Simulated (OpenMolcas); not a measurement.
**Run report: Os⁵⁺, multiconfigurational calculation**

- system: Os⁵⁺.
- method: state-averaged CASSCF, active space 3 electrons in the shell 5d, basis ANO-RCC-VQZP, DKH3 scalar Hamiltonian, spin-orbit coupling by RASSI with atomic mean-field integrals (OpenMolcas)

### Input
```
&GATEWAY
Coord
1

Os 0.0 0.0 0.0
Basis=ANO-RCC-VQZP
Group=XYZ
NoMove
AngMom=0.0 0.0 0.0
AMFI
&SEWARD
Relativistic=R03O02
&RASSCF
FileOrb=start.orb
Symmetry=1
Spin=4
nActEl=3 0 0
Inactive=15 19
Ras2=5 0
CIRoot=10 10 1
SDav=10
CIMx=300
Iter=120 100
PrWF=0.3
OrbListing=Nothing
MaxOrb=0
Atom
>>> COPY $Project.JobIph JOB001
&RASSCF
FileOrb=start.orb
Symmetry=1
Spin=2
nActEl=3 0 0
Inactive=15 19
Ras2=5 0
CIRoot=40 40 1
SDav=40
CIMx=300
Iter=120 100
PrWF=0.3
OrbListing=Nothing
MaxOrb=0
Atom
CIOnly
>>> COPY $Project.JobIph JOB002
&RASSI
NrOfJobIphs=2 10 35
1 2 3 4 5 6 7 8 9 10
1 2 3 4 5 6 7 8 9 10 11 12 13 14 15 16 17 18 19 20 21 22 23 24 25 26 27
28 29 30 31 32 33 34 35
IphNames
JOB001
JOB002
EJob
SpinOrbit
DIPRint=1.0
SOCoupling=1000.0
Subsets=2
MEES
Property=10
'ANGMOM' 1 'ANGMOM' 2 'ANGMOM' 3 'MLTPL  1' 1 'MLTPL  1' 2 'MLTPL  1' 3
'AMFI' 1 'AMFI' 2 'AMFI' 3 'MLTPL  2' 6
SOProperty=3
'ANGMOM' 1 'ANGMOM' 2 'ANGMOM' 3
```

The file start.orb holds starting orbitals from an earlier step. A driver script formed the levels outside the program, from RASSI's spin-orbit matrix and the active-space energies, averaged over the components of each term or state.

Command:
```bash
OMP_NUM_THREADS=1 MOLCAS_MEM=2252 MOLCAS_PROJECT=a pymolcas a.inp > a.log  # once for each step of the input, in one work folder
```

### Output (extracts)
```
--- SEWARD ---
Basis set label: OS.ANO-RCC...9S8P6D4F3G2H.

      Electronic valence basis set:
      ------------------
      Associated Effective Charge  76.000000 au
      Associated Actual Charge     76.000000 au
      Nuclear Model: Point charge

      Shell  nPrim  nBasis  Cartesian Spherical Contaminant
         s      24       9        X
         p      21       8        X
         d      15       6                 X
         f      11       4                 X
         g       4       3                 X
         h       2       2                 X
Relativistic=R03O02
                  Relativistic Douglas-Kroll-Hess integrals:
                    - DKH order of Hamiltonian: 3
                    - DKH order of Properties : 2
--- RASSCF ---
Wave function specifications:
      -----------------------------

      Number of closed shell electrons          68
      Number of electrons in active shells       3
      Max number of holes in RAS1 space          0
      Max nr of electrons in RAS3 space          0
      Number of inactive orbitals               34
      Number of active orbitals                  5
      Number of secondary orbitals             101
      Spin quantum number                      1.5
      State symmetry                             1
Orbital specifications:
      -----------------------

      Symmetry species                           1   2
                                                ag  au
      Frozen orbitals                            0   0
      Inactive orbitals                         15  19
      Active orbitals                            5   0
      RAS1 orbitals                              0   0
      RAS2 orbitals                              5   0
      RAS3 orbitals                              0   0
      Secondary orbitals                        46  55
      Deleted orbitals                           0   0
      Number of basis functions                 66  74
      Number of CSFs                            10
      Number of root(s) required                10
      Iter CI   SX   CI       RASSCF       Energy    max ROT     max BLB   max BLB  Level Ln srch  Step   QN
          iter iter root      energy       change     param      element    value   shift minimum  type update
 Nr of preliminary CI iterations:   1
      Total energies have been shifted. Add               -17000.00 au
        1   1   11    0  -248.18548202    0.00E+00   2.47E-01*   1  24 1 -5.40E-01*  0.00   0.00    SX    NO
        2   1   12    0  -248.57718419   -3.92E-01* -2.07E-02   12  34 2 -2.31E-01*  0.00   0.00    SX    NO
        3   1   12    0  -248.58702392   -9.84E-03* -1.61E-02   16  45 2 -2.08E-01*  0.00   0.00    SX    NO
        4   1   12    0  -248.59156723   -4.54E-03*  1.56E-02   12  41 2  1.93E-01*  0.00   0.00    SX    NO
        5   1   12    0  -248.59477112   -3.20E-03*  7.09E-03   16  45 2 -1.78E-01*  0.00   0.52    LS   YES
        6   1    9    0  -248.61654077   -2.18E-02*  7.03E-04   16  38 2  1.13E-02*  0.00   1.06    QN   YES
        7   1    7    0  -248.61662279   -8.20E-05* -7.54E-05   17  23 2  2.70E-04*  0.00   0.99    QN   YES
        8   1    5    0  -248.61662285   -5.59E-08* -1.24E-05   12  48 2 -2.91E-05   0.00   0.94    QN   YES
        9   1    4    0  -248.61662285   -1.30E-09  -2.56E-07   14  36 2  3.75E-06   0.00   1.01    QN   YES
      Convergence after  9 iterations
       10   1    4    0  -248.61662285   -5.46E-11  -2.56E-07   15  23 1 -2.15E-07   0.00   1.01    QN   YES
      Natural orbitals and occupation numbers for root  1
      sym 1:   1.000000   0.300613   0.699387   0.699387   0.300613
      Natural orbitals and occupation numbers for root  2
      sym 1:   0.808019   0.808019   1.000000   0.191981   0.191981
      Natural orbitals and occupation numbers for root  3
      sym 1:   0.220581   0.779419   1.000000   0.220581   0.779419
::    RASSCF root number  1 Total energy: -17248.63537958
::    RASSCF root number  2 Total energy: -17248.63537958
::    RASSCF root number  3 Total energy: -17248.63537958
::    RASSCF root number  4 Total energy: -17248.63537958
::    RASSCF root number  5 Total energy: -17248.63537958
::    RASSCF root number  6 Total energy: -17248.63537958
::    RASSCF root number  7 Total energy: -17248.63537958
::    RASSCF root number  8 Total energy: -17248.57285715
::    RASSCF root number  9 Total energy: -17248.57285715
::    RASSCF root number 10 Total energy: -17248.57285715
--- RASSCF ---
Wave function specifications:
      -----------------------------

      Number of closed shell electrons          68
      Number of electrons in active shells       3
      Max number of holes in RAS1 space          0
      Max nr of electrons in RAS3 space          0
      Number of inactive orbitals               34
      Number of active orbitals                  5
      Number of secondary orbitals             101
      Spin quantum number                      0.5
      State symmetry                             1
Orbital specifications:
      -----------------------

      Symmetry species                           1   2
                                                ag  au
      Frozen orbitals                            0   0
      Inactive orbitals                         15  19
      Active orbitals                            5   0
      RAS1 orbitals                              0   0
      RAS2 orbitals                              5   0
      RAS3 orbitals                              0   0
      Secondary orbitals                        46  55
      Deleted orbitals                           0   0
      Number of basis functions                 66  74
      Number of CSFs                            40
      Number of root(s) required                40
      Iter CI   SX   CI       RASSCF       Energy    max ROT     max BLB   max BLB  Level Ln srch  Step   QN
          iter iter root      energy       change     param      element    value   shift minimum  type update
 Nr of preliminary CI iterations:   1
        1   1    0    0-17248.51935011    0.00E+00   0.00E+00   18  37 1  8.11E-03*  0.00   0.00    SX    NO
      Natural orbitals and occupation numbers for root  1
      sym 1:   0.702690   0.678587   0.473024   0.624500   0.521199
      Natural orbitals and occupation numbers for root  2
      sym 1:   0.701191   0.471143   0.687772   0.589646   0.550248
      Natural orbitals and occupation numbers for root  3
      sym 1:   0.517286   0.684548   0.625749   0.715024   0.457394
::    RASSCF root number  1 Total energy: -17248.56659151
::    RASSCF root number  2 Total energy: -17248.56659151
::    RASSCF root number  3 Total energy: -17248.56659151
::    RASSCF root number  4 Total energy: -17248.56659151
::    RASSCF root number  5 Total energy: -17248.56659151
::    RASSCF root number  6 Total energy: -17248.56659151
::    RASSCF root number  7 Total energy: -17248.56659151
::    RASSCF root number  8 Total energy: -17248.56659151
::    RASSCF root number  9 Total energy: -17248.56659151
::    RASSCF root number 10 Total energy: -17248.54575070
::    RASSCF root number 11 Total energy: -17248.54575070
::    RASSCF root number 12 Total energy: -17248.54575070
::    RASSCF root number 13 Total energy: -17248.54575070
::    RASSCF root number 14 Total energy: -17248.54575070
::    RASSCF root number 15 Total energy: -17248.54575070
::    RASSCF root number 16 Total energy: -17248.54575070
::    RASSCF root number 17 Total energy: -17248.54575070
::    RASSCF root number 18 Total energy: -17248.54575070
::    RASSCF root number 19 Total energy: -17248.54575070
::    RASSCF root number 20 Total energy: -17248.54575070
::    RASSCF root number 21 Total energy: -17248.54575070
::    RASSCF root number 22 Total energy: -17248.54575070
::    RASSCF root number 23 Total energy: -17248.54575070
::    RASSCF root number 24 Total energy: -17248.53684751
::    RASSCF root number 25 Total energy: -17248.53684751
::    RASSCF root number 26 Total energy: -17248.53684751
::    RASSCF root number 27 Total energy: -17248.53684751
::    RASSCF root number 28 Total energy: -17248.53684751
::    RASSCF root number 29 Total energy: -17248.48322827
::    RASSCF root number 30 Total energy: -17248.48322827
--- RASSI ---
SPIN-FREE ENERGIES:
  (Shifted by EMIN (a.u.) =     -17248.6353795759)

 SF State       Relative EMIN(au)   Rel lowest level(eV)    D:o, cm**(-1)      L_eff

     1             0.0000000000        0.0000000000              0.0000         3.0
     2             0.0000000000        0.0000000000              0.0000         3.0
     3             0.0000000000        0.0000000000              0.0000         3.0
     4             0.0000000000        0.0000000000              0.0000         3.0
     5             0.0000000000        0.0000000000              0.0000         3.0
     6             0.0000000000        0.0000000000              0.0000         3.0
     7             0.0000000000        0.0000000000              0.0000         3.0
     8             0.0625224287        1.7013219562          13722.0870         1.0
     9             0.0625224287        1.7013219562          13722.0870         1.0
    10             0.0625224287        1.7013219562          13722.0870         1.0
    11             0.0687880692        1.8718187201          15097.2361         4.0
    12             0.0687880692        1.8718187201          15097.2361         4.0
    13             0.0687880692        1.8718187201          15097.2361         4.0
    14             0.0687880692        1.8718187201          15097.2361         4.0
    15             0.0687880692        1.8718187201          15097.2361         4.0
    16             0.0687880692        1.8718187201          15097.2361         4.0
    17             0.0687880692        1.8718187201          15097.2361         4.0
    18             0.0687880692        1.8718187201          15097.2361         4.0
    19             0.0687880692        1.8718187201          15097.2361         4.0
    20             0.0896288787        2.4389260384          19671.2651         4.2
    21             0.0896288787        2.4389260384          19671.2651         4.0
    22             0.0896288787        2.4389260384          19671.2651         4.5
    23             0.0896288787        2.4389260384          19671.2651         4.7
    24             0.0896288787        2.4389260384          19671.2651         4.9
    25             0.0896288787        2.4389260384          19671.2651         4.8
    26             0.0896288787        2.4389260384          19671.2651         4.3
    27             0.0896288787        2.4389260384          19671.2651         4.0
    28             0.0896288787        2.4389260384          19671.2651         3.8
    29             0.0896288787        2.4389260384          19671.2651         3.9
    30             0.0896288787        2.4389260384          19671.2651         4.7
    31             0.0896288787        2.4389260384          19671.2651         4.5
    32             0.0896288787        2.4389260384          19671.2651         4.8
    33             0.0896288787        2.4389260384          19671.2651         4.6
    34             0.0985320621        2.6811939985          21625.2880         2.0
    35             0.0985320621        2.6811939985          21625.2880         2.0
    36             0.0985320621        2.6811939985          21625.2880         2.0
    37             0.0985320621        2.6811939985          21625.2880         2.0
    38             0.0985320621        2.6811939985          21625.2880         2.0
    39             0.1521513075        4.1402479953          33393.3521         3.0
    40             0.1521513075        4.1402479953          33393.3521         3.0
Eigenvalues of complex Hamiltonian:
   -----------------------------------
  (Shifted by EMIN (a.u.) =     -17248.6353795759)

 SO State       Relative EMIN(au)   Rel lowest level(eV)    D:o, cm**(-1)     J-value

     1            -0.0558709036        0.0000000001              0.0000         1.3
     2            -0.0558709036        0.0000000000              0.0000         1.3
     3            -0.0558709036        0.0000000000              0.0000         1.0
     4            -0.0558709036        0.0000000000              0.0000         1.0
     5            -0.0302042606        0.6984249356           5633.1770         2.3
     6            -0.0302042606        0.6984249356           5633.1770         1.8
     7            -0.0302042606        0.6984249356           5633.1770         1.5
     8            -0.0302042606        0.6984249356           5633.1770         1.9
     9            -0.0302042606        0.6984249356           5633.1770         2.2
    10            -0.0302042606        0.6984249356           5633.1770         2.0
    11            -0.0066075969        1.3405228659          10812.0461         3.1
    12            -0.0066075969        1.3405228659          10812.0461         2.8
    13            -0.0066075969        1.3405228659          10812.0461         2.8
    14            -0.0066075969        1.3405228659          10812.0461         2.7
    15            -0.0066075969        1.3405228659          10812.0461         2.9
    16            -0.0066075969        1.3405228659          10812.0461         2.5
    17            -0.0066075969        1.3405228659          10812.0461         3.0
    18            -0.0066075969        1.3405228659          10812.0461         2.4
    19             0.0110046750        1.8197771983          14677.4929         3.7
    20             0.0110046750        1.8197771982          14677.4929         4.0
    21             0.0110046750        1.8197771982          14677.4929         4.2
    22             0.0110046750        1.8197771982          14677.4929         3.9
    23             0.0110046750        1.8197771982          14677.4929         4.1
    24             0.0110046750        1.8197771982          14677.4929         3.6
    25             0.0110046750        1.8197771982          14677.4929         3.6
    26             0.0110046750        1.8197771982          14677.4929         4.0
    27             0.0110046750        1.8197771982          14677.4929         1.9
    28             0.0110046750        1.8197771982          14677.4929         1.9
    29             0.0211529837        2.0959267465          16904.7893         1.2
    30             0.0211529837        2.0959267464          16904.7893         1.1
    31             0.0211529837        2.0959267464          16904.7893         1.1
    32             0.0211529837        2.0959267465          16904.7893         1.2
    33             0.0308071980        2.3586313027          19023.6444         0.4
    34             0.0308071980        2.3586313027          19023.6444         0.4
    35             0.0553588736        3.0267164304          24412.1144         2.2
    36             0.0553588736        3.0267164304          24412.1144         2.9
    37             0.0553588736        3.0267164304          24412.1144         2.7
    38             0.0553588736        3.0267164303          24412.1144         3.0
    39             0.0553588736        3.0267164303          24412.1144         2.9
    40             0.0553588736        3.0267164303          24412.1144         2.8
    41             0.0553588736        3.0267164304          24412.1144         2.7
Weights of the five most important spin-orbit-free states for each spin-orbit state.

 SO State  Total energy (au)           Spin-free states, spin, and weights
 -------------------------------------------------------------------------------------------------------
    1        -0.055871       5 1.5  0.1832    6 1.5  0.1691    1 1.5  0.1455    7 1.5  0.1351    4 1.5  0.1251
    2        -0.055871       6 1.5  0.1861    5 1.5  0.1610    1 1.5  0.1413    7 1.5  0.1337    4 1.5  0.1168
    3        -0.055871       3 1.5  0.2043    2 1.5  0.1588    4 1.5  0.1328    7 1.5  0.1178    1 1.5  0.1117
    4        -0.055871       3 1.5  0.2047    2 1.5  0.1753    4 1.5  0.1279    7 1.5  0.1160    1 1.5  0.1041
    5        -0.030204       5 1.5  0.1871    1 1.5  0.1841    7 1.5  0.1833    4 1.5  0.1601    6 1.5  0.1305
    6        -0.030204       7 1.5  0.2038    3 1.5  0.1931    6 1.5  0.1441    2 1.5  0.1331    1 1.5  0.1026
    7        -0.030204       2 1.5  0.2028    3 1.5  0.1938    6 1.5  0.1681    7 1.5  0.1377    5 1.5  0.1038
    8        -0.030204       4 1.5  0.1923    3 1.5  0.1707    2 1.5  0.1381    7 1.5  0.1176    1 1.5  0.1159
    9        -0.030204       5 1.5  0.2041    6 1.5  0.1836    1 1.5  0.1634    7 1.5  0.1248    2 1.5  0.1134
   10        -0.030204       1 1.5  0.2005    4 1.5  0.1900    2 1.5  0.1595    3 1.5  0.1581    5 1.5  0.1163
   11        -0.006608       1 1.5  0.2198    6 1.5  0.1923    3 1.5  0.1745    5 1.5  0.1085    7 1.5  0.0927
   12        -0.006608       4 1.5  0.2186    3 1.5  0.1425    6 1.5  0.1392    2 1.5  0.1309    5 1.5  0.1282
```

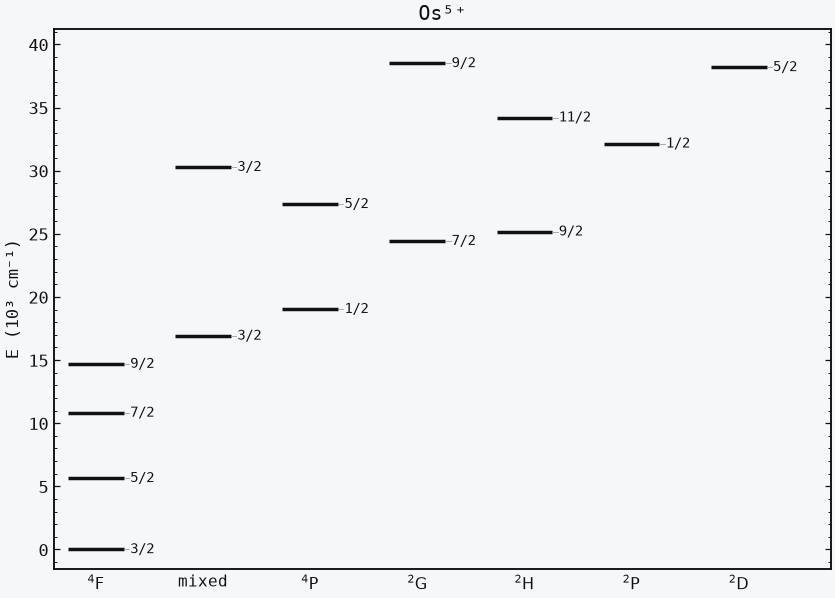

Figure 1. Level diagram of Os VI (Os⁵⁺). The lowest level is 5d³ ⁴F₃/₂. The first excited level, 5d³ ⁴F₅/₂, lies at 5,630 cm⁻¹. The ground term spreads over 14,700 cm⁻¹ in the order J = 3/2, 5/2, 7/2, 9/2, a normal multiplet. All levels drawn have even parity, so no electric dipole line joins them. The leading LS term holds 77 % of a level on average, 88 % of the ground level. The ground level has g = 0.456. Spin-orbit coupling puts the ground level 12,300 cm⁻¹ below the lowest spin-free term.

```csv
Configuration,Level,E (cm⁻¹),LS purity (%)
5d³,⁴F₃/₂,0,88
5d³,⁴F₅/₂,"5,633",96
5d³,⁴F₇/₂,"10,810",90
5d³,⁴F₉/₂,"14,680",68
5d³,"J = 3/2 (even, mixed)","16,900",52
5d³,⁴P₁/₂,"19,020",76
5d³,²G₇/₂,"24,410",88
5d³,²H₉/₂,"25,160",58
5d³,⁴P₅/₂,"27,330",92
5d³,"J = 3/2 (even, mixed)","30,270",48
5d³,²P₁/₂,"32,120",76
5d³,²H₁₁/₂,"34,190",100
5d³,²D₅/₂,"38,180",84
5d³,²G₉/₂,"38,490",57
```

### Results in brief

- outcome: converged
- lowest level: 5d³ ⁴F₃/₂
- first excited level: 5d³ ⁴F₅/₂, 5,633 cm⁻¹ (measured: 6,397)
- energy of the lowest spin-free term: −17248.63538 hartree
- energy of the lowest spin-orbit level: −17248.69125 hartree
- largest spread among components of a term: 0.0 cm⁻¹
- hardware: 1 thread of Intel Xeon (Granite Rapids), 192 GiB of memory available, shared host
- wall time: 12 s

### Remarks

Without dynamic correlation the splittings between terms come out too large, often by 20 to 50 %. Limits: only configurations of the active space are included; spin-free states above about 53,000 cm⁻¹ are left out of the spin-orbit step.
